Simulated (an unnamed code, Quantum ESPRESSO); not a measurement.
# BeS (F-43m): third-order response, part 3 of 3

Aim: Raman and infrared lines of BeS (F-43m).

Quantum ESPRESSO 8.0 development, patched; DFT LDA, scalar-relativistic, plane waves, PseudoDojo norm-conserving pseudopotentials.

So far, mean static dielectric tensor (ions relaxed, fixed cell): step 6 (modes with the sum rule) 7.18. The relaxed cell has a = 4.796 Å (conventional setting).

The database entry behind the starting cell differs from later determinations by our own check (0.1 to 0.3 % short, probably kX units), so it need not match the best structure at ambient conditions.

### Step 7. Sum rules set otherwise: a sum rule for molecules or wires on a crystal

This rule also removes rotations, which suits molecules and not a crystal; it is tried to see the harm.

dynmat.in

```
&INPUT
  fildyn = 'g.dyn'
  asr    = 'zero-dim'
  fileig = 'dynmat.eig'
  lperm  = .true.
/
```

Started as:

```console
dynmat.x -in dynmat.in > dynmat.out
```

The log of the run:

```text
[banner, memory and clock lines left out]
Program DYNMAT v.8.0dev

     Reading Dynamical Matrix from file g.dyn
     ...Force constants read
     ...epsilon and Z* read
     ...Raman cross sections read
     Warning: this looks like a crystal, not a molecule in a box: use asr = 'crystal'
     Acoustic Sum Rule: || Z*(ASR) - Z*(orig)|| =    1.047328E-02
     Acoustic Sum Rule: ||dyn(ASR) - dyn(orig)||=    5.306331E-01
     Message from routine dynmat:
     WARNING: the charges keep any dipole. Ignore the strengths of the modes set to zero; with q typed a rigid rotation may get a frequency
     A direction for q was not specified:TO-LO splitting will be absent

     Polarizability (A^3 units)
     multiply by 0.401831 for Clausius-Mossotti correction (not under assume_isolated = 'mt')
         9.799575   -0.000000    0.000000
        -0.000000    9.799575    0.000000
         0.000000    0.000000    9.799575

     IR activities are in (D/A)^2/amu units
     Raman activities are in A^4/amu units
     multiply Raman by 0.026072 for Clausius-Mossotti correction (not under assume_isolated = 'mt')

# mode   [cm-1]    [THz]      IR          Raman   depol.fact
    1     -0.00   -0.0000    5.0297        10.0317    0.7500
    2     -0.00   -0.0000    5.3377        10.6438    0.7500
    3      0.00    0.0000    0.4624         0.9215    0.7500
    4      0.00    0.0000    2.2188         4.4147    0.7500
    5      0.00    0.0000    2.5929         5.1597    0.7500
    6    593.60   17.7956    7.8208        15.5857    0.7500

Electronic dielectric permittivity tensor (relative, adimensional)
         5.465823   -0.000000    0.000000
        -0.000000    5.465823    0.000000
         0.000000    0.000000    5.465823

 ... with zone-center polar mode contributions
         6.038071   -0.572249   -0.572249
        -0.572249    6.038071    0.572249
        -0.572249    0.572249    6.038071
```

The program raised no error, yet the settings are not those of a careful run.

The fault: a sum rule for molecules or wires on a crystal; 2 optical modes are projected out to zero frequency, as if they were rotations, and the static dielectric tensor is spoilt.

For a crystal the rule has to be 'simple' or 'crystal'.

Zone-centre frequencies as printed; negative means imaginary. Modes:

```
mode  frequency (cm⁻¹)
   1                 0
   2                 0
   3                 0
   4                 0
   5                 0
   6             593.6
```

### Step 8. Sum rules set otherwise (asr no)

Without the rule the raw error of the acoustic modes shows.

dynmat.in

```
&INPUT
  fildyn = 'g.dyn'
  asr    = 'no'
  fileig = 'dynmat.eig'
  lperm  = .true.
/
```

Started as:

```console
dynmat.x -in dynmat.in > dynmat.out
```

The log of the run:

```text
[banner, memory and clock lines left out]
Program DYNMAT v.8.0dev

     Reading Dynamical Matrix from file g.dyn
     ...Force constants read
     ...epsilon and Z* read
     ...Raman cross sections read
     A direction for q was not specified:TO-LO splitting will be absent

     Polarizability (A^3 units)
     multiply by 0.401831 for Clausius-Mossotti correction (not under assume_isolated = 'mt')
         9.799575   -0.000000    0.000000
        -0.000000    9.799575    0.000000
         0.000000    0.000000    9.799575

     IR activities are in (D/A)^2/amu units
     Raman activities are in A^4/amu units
     multiply Raman by 0.026072 for Clausius-Mossotti correction (not under assume_isolated = 'mt')

# mode   [cm-1]    [THz]      IR          Raman   depol.fact
    1     -1.00   -0.0299    0.0000         0.0000    0.7500
    2     -1.00   -0.0299    0.0000         0.0000    0.7500
    3     -1.00   -0.0299    0.0000         0.0000    0.7500
    4    593.59   17.7955    7.7965        15.5857    0.7500
    5    593.59   17.7955    7.7965        15.5857    0.7500
    6    593.59   17.7955    7.7965        15.5857    0.7500

Electronic dielectric permittivity tensor (relative, adimensional)
         5.465823   -0.000000    0.000000
        -0.000000    5.465823    0.000000
         0.000000    0.000000    5.465823

 ... with zone-center polar mode contributions
         7.177255    0.000000    0.000000
         0.000000    7.177255   -0.000000
         0.000000   -0.000000    7.177255
```

Read from the output:

- largest acoustic frequency at the zone centre before the sum rule: -1 cm⁻¹
- mean static dielectric constant: 7.177

Zone-centre frequencies as printed; negative means imaginary. Modes:

```
mode  frequency (cm⁻¹)
   1                -1
   2                -1
   3                -1
   4             593.6
   5             593.6
   6             593.6
```

Against the first rule no mode moves by more than 1.1 cm⁻¹.

### Step 9. The LO-TO splitting (1 0 0)

A longitudinal polar mode sets up a macroscopic field that stiffens it; the term hangs on the direction from which q goes to zero.

dynmat.in

```
&INPUT
  fildyn = 'g.dyn'
  asr    = 'simple'
  fileig = 'dynmat.eig'
  q(1)   = 1.0
  q(2)   = 0.0
  q(3)   = 0.0
/
```

Started as:

```console
dynmat.x -in dynmat.in > dynmat.out
```

The log of the run:

```text
[banner, memory and clock lines left out]
Program DYNMAT v.8.0dev

     Reading Dynamical Matrix from file g.dyn
     ...Force constants read
     ...epsilon and Z* read
     ...Raman cross sections read

     Polarizability (A^3 units)
     multiply by 0.401831 for Clausius-Mossotti correction (not under assume_isolated = 'mt')
         9.799575   -0.000000    0.000000
        -0.000000    9.799575    0.000000
         0.000000    0.000000    9.799575

     IR activities are in (D/A)^2/amu units
     Raman activities are in A^4/amu units
     multiply Raman by 0.026072 for Clausius-Mossotti correction (not under assume_isolated = 'mt')

# mode   [cm-1]    [THz]      IR          Raman   depol.fact
    1     -0.00   -0.0000    0.0000         0.0000    0.7500
    2      0.00    0.0000    0.0000         0.0000    0.7500
    3      0.00    0.0000    0.0000         0.0000    0.7500
    4    593.60   17.7956    7.8208        15.5857    0.7500
    5    593.60   17.7956    7.8208        15.5857    0.7500
    6    680.46   20.3997    7.8208        15.5857    0.7500
```

Read from the output:

- highest mode moved by the LO-TO term: 680.5 cm⁻¹

Zone-centre frequencies as printed; negative means imaginary. Modes:

```
mode  frequency (cm⁻¹)
   1                 0
   2                 0
   3                 0
   4             593.6
   5             593.6
   6             680.5
```

The field moves one mode, from 594 to 680 cm⁻¹; the others stay.

### Step 10. The same in the unnamed code

A second program on the same cell, potentials, cutoff and meshes tests the implementation of the phonon response, not its convergence. Its field response is summed in its own way. Its k mesh is centred on Γ.

This step: DFT LDA, scalar-relativistic, plane waves, PseudoDojo norm-conserving pseudopotentials (unnamed code).

input.yaml

```yaml
crystal:
  lattice:
    - [-2.3978861029, 0.0, 2.3978861029]
    - [0.0, 2.3978861029, 2.3978861029]
    - [-2.3978861029, 2.3978861029, 0.0]
  atoms:
    - { symbol: Be, position: [0.0, 0.0, 0.0] }
    - { symbol: S, position: [0.25, 0.25, 0.25] }
kpoints:
  mp_grid: { grid: [8, 8, 8] }
hamiltonian:
  xc: lda
  pseudopotentials: { kind: nc, accuracy: standard }
scf:
  occupations: { method: fixed }
output:
  eigenvalues: true
basis:
  ecutwfc: 1197.301
phonons:
  method: dfpt
  dielectric: true
  rigid_motions: translations
  raman: true
```

Started as:

```console
dft run input.yaml --threads 2 --pin off --max-ram 4096MiB --backend cpu --events-out ev --progress --plain --runs-dir out
```

The log of the run:

```text
Engine: dft, x86_64-unknown-linux-gnu
Pseudopotentials: kind: nc
Pseudopotential: Be, nc, valence charge 4, recommended cutoff 1197.300995 eV (normal), Be.nc.paw (PseudoDojo's, or run here from an input of PseudoDojo's; its table is named by hamiltonian.pseudopotentials.accuracy)
Pseudopotential: S, nc, valence charge 6, recommended cutoff 734.707429 eV (normal), S.nc.paw (PseudoDojo's, or run here from an input of PseudoDojo's; its table is named by hamiltonian.pseudopotentials.accuracy)
Functional definition: SPW92
  exchange = slater_x
  correlation = pw_c
Crystal: 2 atoms, lattice volume = 27.575 Å³
Basis set: ecut = 1197.301 eV, 2637 PW (Γ), exchange–correlation on 80×80×80 points (8 copies of the dense FFT grid, shifted against one another)
Bands: 9, of which v1, the nominal top of the filled ones, is band 5 counted from 1 (4 counted from 0)
Symmetry: 24 space group operations
k-points: 95 of 512 (irreducible under 4 space group operations, time reversal used)
Non-local potential: Be, projectors of the file, l = 0: 2, l = 1: 2
Non-local potential: S, projectors of the file, l = 0: 2, l = 1: 2, l = 2: 2
Initial density: superposition of atomic densities (chi_scale 0.1, normalization cell, long waves kept (reshape's long-wave potential 0.00 eV rms))
Initial wavefunctions: pseudopotential atomic-orbital guess
Functional: x = slater, c = lda
SCF iter   1: F=—  HF=-679.799536 eV  |F-HF|=—  |Δ(HF+E_count)|=         —  Δρ=5.27e-2  dr2=7.51e-1  ethr=3.10e-3  ⟨swp⟩=5.0  Hψ=6210  notcnv=0  defer=145
preconditioner: auto → none  [insulator: Δε(μ)=3.111 eV  Ē_g=12.889 eV  n_scr=8 (ndim 8)  ℏωp=20.0 eV  f_vac=0.000  ε∞_Penn≈3.4]
SCF iter   2: F=—  HF=-679.532097 eV  |F-HF|=—  |Δ(HF+E_count)|=   2.67e-1  Δρ=2.04e-2  dr2=9.51e-2  ethr=3.10e-3  ⟨swp⟩=2.5  Hψ=1906  notcnv=0  defer=173
SCF iter   3: F=—  HF=-679.500198 eV  |F-HF|=—  |Δ(HF+E_count)|=   3.19e-2  Δρ=2.87e-3  dr2=9.04e-4  ethr=9.51e-4  ⟨swp⟩=3.3  Hψ=1476  notcnv=0  defer=179
SCF iter   4: F=—  HF=-679.500149 eV  |F-HF|=—  |Δ(HF+E_count)|=   4.91e-5  Δρ=8.48e-4  dr2=1.14e-4  ethr=9.04e-6  ⟨swp⟩=3.3  Hψ=1492  notcnv=0  defer=181
SCF iter   5: F=—  HF=-679.500142 eV  |F-HF|=—  |Δ(HF+E_count)|=   7.25e-6  Δρ=4.21e-5  dr2=2.56e-7  ethr=1.14e-6  ⟨swp⟩=2.1  Hψ=1210  notcnv=0  defer=179
SCF iter   6: F=—  HF=-679.500137 eV  |F-HF|=—  |Δ(HF+E_count)|=   4.99e-6  Δρ=6.93e-6  dr2=4.35e-9  ethr=2.56e-9  ⟨swp⟩=2.5  Hψ=1237  notcnv=0  defer=92
SCF iter   7: F=-679.500137 eV  HF=-679.500137 eV  |F-HF|=3.51e-11  |Δ(HF+E_count)|=   1.62e-9  Δρ=4.35e-7  dr2=6.08e-11  ethr=1.00e-12  ⟨swp⟩=9.6  Hψ=6893  notcnv=0
SCF 1 converged in 7 iterations: F = -679.500137 eV  dr2 = 6.08e-11
DFPT response loops at Γ: preconditioner auto → none (the input reference at scf.mixing.eps_inf says where Resta's filter doesn't serve); β = 0.50; Broyden in place of MSR1
── the response to a field inside a basis, on 10×10×10 k-points: an SCF that follows is theirs, and a resumed run solves both again ──
Bands: 6, of which v1, the nominal top of the filled ones, is band 5 counted from 1 (4 counted from 0)
k-points: 110
Initial density: handed on by an earlier stage of this run
Initial wavefunctions: pseudopotential atomic-orbital guess (no wavefunctions were taken with the density)
Eigensolver: Dense (110 Hₖ)
SCF iter   1: F=—  HF=-679.499573 eV  |F-HF|=—  |Δ(HF+E_count)|=         —  Δρ=3.80e-5  dr2=1.13e-7  ethr=1.00e-1
preconditioner: auto → none  [insulator: Δε(μ)=2.996 eV  Ē_g=10.469 eV  n_scr=8 (ndim 8)  ℏωp=20.0 eV  f_vac=0.000  ε∞_Penn≈4.6]
SCF iter   2: F=—  HF=-679.499573 eV  |F-HF|=—  |Δ(HF+E_count)|=   3.03e-8  Δρ=1.83e-5  dr2=1.34e-8  ethr=1.13e-9
SCF iter   3: F=—  HF=-679.499573 eV  |F-HF|=—  |Δ(HF+E_count)|=   1.56e-8  Δρ=5.75e-6  dr2=1.42e-9  ethr=1.34e-10
SCF iter   4: F=-679.499573 eV  HF=-679.499573 eV  |F-HF|=4.21e-12  |Δ(HF+E_count)|=   1.71e-9  Δρ=3.44e-7  dr2=6.58e-12  ethr=1.42e-11
SCF 1 converged in 4 iterations: F = -679.499573 eV  dr2 = 6.58e-12
DFPT response loops at Γ: mixed as the last ones told, above
DFPT response loops at Γ: mixed as the last ones told, above
SCF converged after 7 iterations
Free energy (F): -679.500137 eV
Harris-Foulkes:  -679.500137 eV  (|F-HF|=3.51e-11)
Internal energy: -679.500137 eV  (E = F + TS)
E sigma→0 (E₀):  -679.500137 eV
Fermi energy:    5.756333 eV
--- Per-component energies (eV) ---
  E_band       = -179.254373
  E_kinetic    = 341.157459
  E_local      = -371.840562  (includes V_loc(G=0)·N_el)
  E_nonlocal   = -183.659876
  E_hartree    = 101.113158
  E_xc         = -150.555752
  E_vxc        = -167.137763  (∫ρ·V_xc dr)
  E_ewald      = -415.714563
  E_smearing   = -0.000000  (= −TS)
  E_closure    = -0.000000  (closes the sum)
  Σ components = -679.500137   (vs F -679.500137, Δ=0.00e0)
--- Band table (eV; the first three rows and the last of 95) ---
  k-point 0: bands = ["-91.5171", "-8.1385", "5.7563", "5.7563", "5.7563", "11.2678", "11.2678", "11.2678", "11.7021"]
  k-point 1: bands = ["-91.5171", "-7.9524", "4.4976", "5.5424", "5.5424", "11.2576", "11.6404", "11.6404", "12.9870"]
  k-point 2: bands = ["-91.5171", "-7.4369", "2.3055", "5.1214", "5.1214", "11.2526", "12.1974", "12.1974", "15.0869"]
  k-point 94: bands = ["-91.5170", "-5.8442", "0.5499", "2.9674", "2.9674", "8.5869", "10.5208", "18.5696", "18.5696"]
--- Phonons (Γ-DFPT): 2 representative perturbations + reference, on 95 of 512 k-points (Σ response iterations 6) ---
  k mesh reduced under 4 symmetry operations, with k and −k counted as one. Each operation leaves every solved perturbation unchanged. A smaller set is not considered because the run solves the response to a homogeneous field
  ASR residual: 2.595e-4 → 0.000e0 eV/Å²; symmetrization residual: 3.127e-7 eV/Å²
  ASR residual per site (eV/Å²): 2.60e-4 8.44e-5
  Γ frequencies (cm⁻¹): 0.00 0.00 0.00 593.59 593.59 593.59
  ε∞ (high-frequency dielectric tensor):
        5.436152    -0.000000     0.000000
       -0.000000     5.436152     0.000000
        0.000000     0.000000     5.436152
  ε⁰ (static dielectric tensor: ions relaxed, cell fixed):
        7.144159    -0.000000     0.000000
       -0.000000     7.144159     0.000000
        0.000000     0.000000     7.144159
  ε⁰ − ε∞ (ionic part):
        1.708007    -0.000000     0.000000
       -0.000000     1.708007     0.000000
        0.000000     0.000000     1.708007
  softest optical mode at Γ: 593.59 cm⁻¹; the repairs (sum rule, projections) moved no ω² at Γ by more than (2.81 cm⁻¹)²
  Born effective charges Z* (e; rows j = field, columns β = displacement):
    site 0:
         1.54030   -0.00000    0.00000
        -0.00000    1.54030   -0.00000
         0.00000   -0.00000    1.54030
    site 1:
        -1.54030    0.00000   -0.00000
         0.00000   -1.54030    0.00000
        -0.00000    0.00000   -1.54030
  Z* charge neutrality: 1.561e-4 e pre-enforcement
  solved inside a basis spanned on kpoints, on 10×10×10 k-points transformed towards the longest dipole: ε∞ is read to err by 1.4e-2, Z* by 6.4e-3 e (field_mesh: kpoints solves on kpoints); Z* is corrected for what the basis lacks
  Raman tensors (in the event stream and the table raman_tensors.tsv): an entry may err by 1.2e-3 Å², one of the second-order susceptibility by 2.7e-3 pm/V (basis, points and sum rule); their sum over the sites missed zero by 6.764e-6 Å² ahead of its enforcement
  optical modes at Γ without the LO–TO term, one row a degenerate level:
      ω (cm⁻¹)  modes    IR ((D/Å)²/amu)  static Raman (Å⁴/amu)  depolarisation
        593.59      3            23.3425                49.6704           0.750
  optical modes at Γ + LO–TO along q̂ = [1.0000, 0.0000, 0.0000]:
      ω (cm⁻¹)  modes    IR ((D/Å)²/amu)  static Raman (Å⁴/amu)  depolarisation
        593.59      2            15.5617                33.1136           0.750
        680.49      1             7.7808                23.2435           0.750
  optical modes at Γ + LO–TO along q̂ = [0.0000, 1.0000, 0.0000]:
      ω (cm⁻¹)  modes    IR ((D/Å)²/amu)  static Raman (Å⁴/amu)  depolarisation
        593.59      2            15.5617                33.1136           0.750
        680.49      1             7.7808                23.2435           0.750
  optical modes at Γ + LO–TO along q̂ = [0.0000, 0.0000, 1.0000]:
      ω (cm⁻¹)  modes    IR ((D/Å)²/amu)  static Raman (Å⁴/amu)  depolarisation
        593.59      2            15.5617                33.1136           0.750
        680.49      1             7.7808                23.2435           0.750
```

Wall time 75 s (2 threads); peak memory 0.84 GiB.

This step gave:

```yaml
sum_rule_residual_before_enforcement: 2.60e-4 eV/Å²
miss_of_the_charge_sum_rule: 1.56e-4 e
estimated_error_of_the_dielectric_tensor: 0.01355
estimated_error_of_the_born_charges: 0.006450 e
mean_high_frequency_dielectric_constant: 5.436
largest_born_charge_in_size_third_of_the_trace: 1.540 e
mean_static_dielectric_constant: 7.144
```

Transverse modes. Lines of the infrared spectrum (strongest = 100):

```
position (cm⁻¹)  label  IR intensity ((D/Å)²/amu), degenerate modes summed, relative
            594     T2                                                           100
```

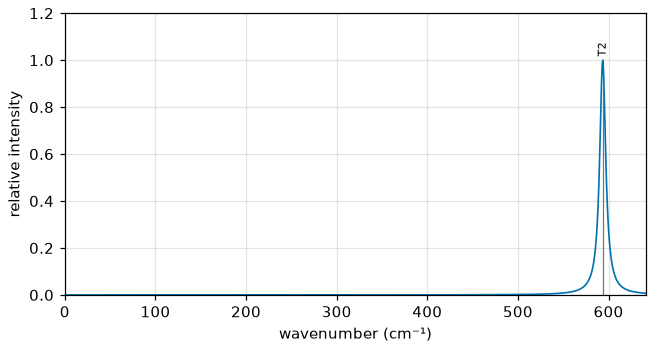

The infrared spectrum, broadened with Lorentzians of width 8 cm⁻¹; bars mark the lines.

Activity x (w_L - w)^4 (n + 1)/w, 532 nm, 300 K. Raman lines, with heights relative to the strongest:

```
position (cm⁻¹)  label  Stokes intensity, strongest 100
            594     T2                              100
```

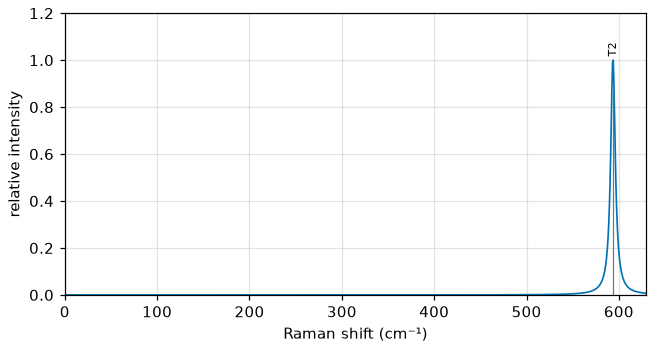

The Raman spectrum, broadened with Lorentzians of width 6 cm⁻¹; bars mark the lines.

### Step 11. The two compared: QE PseudoDojo and the unnamed code, PseudoDojo

Worked out from the results:

```
root-mean-square difference : 0.01 cm⁻¹
largest difference          : 0.01 cm⁻¹
```

Frequencies side by side, by row:

```
q (reciprocal lattice)  mode  QE PseudoDojo (cm⁻¹)  unnamed, PseudoDojo (cm⁻¹)
                 0 0 0     1                     0                          0
                 0 0 0     2                     0                          0
                 0 0 0     3                     0                          0
                 0 0 0     4                 593.6                      593.6
                 0 0 0     5                 593.6                      593.6
                 0 0 0     6                 593.6                      593.6
```

The two runs side by side. Further quantities:

```
                                                                               quantity  QE PseudoDojo  unnamed, PseudoDojo
                                                                                mean ε∞          5.466               5.436
largest Born charge in size (e; the first before, the second after the charge sum rule)          1.548                1.54
                                                       summed IR intensity ((D/Å)²/amu)          23.46               23.34
                                                         summed Raman activity (Å⁴/amu)          46.76               49.67
```

At the zone centre the largest difference (acoustic modes at Γ apart) is 0.002 % of the highest mode; the summed Raman activity differs by 5.9 %.

### Step 12. What came out

```
space group after relaxation                                           : F-43m
volume per atom                                                        : 13.8 Å³
gap on the k-mesh                                                      : 2.83 eV
highest optical zone-centre mode (no LO-TO term)                       : 593.6 cm⁻¹
highest mode moved by the LO-TO term                                   : 680.5 cm⁻¹
mean high-frequency dielectric constant                                : 5.47
largest Born charge in size (third of the trace)                       : 1.55 e
mean static dielectric constant                                        : 7.18
imaginary optical modes at the zone centre (no q mesh in this session) : none
largest difference from the unnamed code, PseudoDojo                             : 0.01 cm⁻¹
```

The largest Raman activity of BeS (F-43m) lies at 594 cm⁻¹ and the strongest infrared line at 594 cm⁻¹ (transverse modes). At the LDA level the optical modes of BeS (F-43m) at the zone centre (no LO-TO term) lie at 594 cm⁻¹. Along the directions run, the highest mode that the macroscopic field moves lies at 680 cm⁻¹. Lattice motion raises the mean dielectric constant from 5.466 to 7.183. The Born charge of Be is 1.54 e against a formal charge of +2: moving the atom carries less polarisation than a rigid ion would, as is usual in tetrahedral, largely covalent crystals. The Lyddane-Sachs-Teller relation holds: (ωLO/ωTO)² is 1.31 and ε₀/ε∞ is 1.31. QE PseudoDojo and the unnamed code, PseudoDojo agree to 0.01 cm⁻¹ (0.002 % of the highest mode compared) on all solved modes but the acoustic ones at Γ, without the LO-TO term. These are harmonic frequencies at zero temperature: anharmonic shifts and linewidths and thermal expansion are left out. The build is a development version in which the Raman tensors of release 7.5 are mended; dynmat.x leaves out the electro-optic term of LO lines.

[Host names and launcher messages were left out of these logs when they were recorded.]

[Logs are printed without paths, hosts, clocks, repeated set-up lines and the standing remarks that a program may print on its own settings, such as how far it seeks lower states.]

[Hosts, paths, dates, database ids (printed as entryN), source tags and the programs' standing remarks are cut or masked in the printed files.]
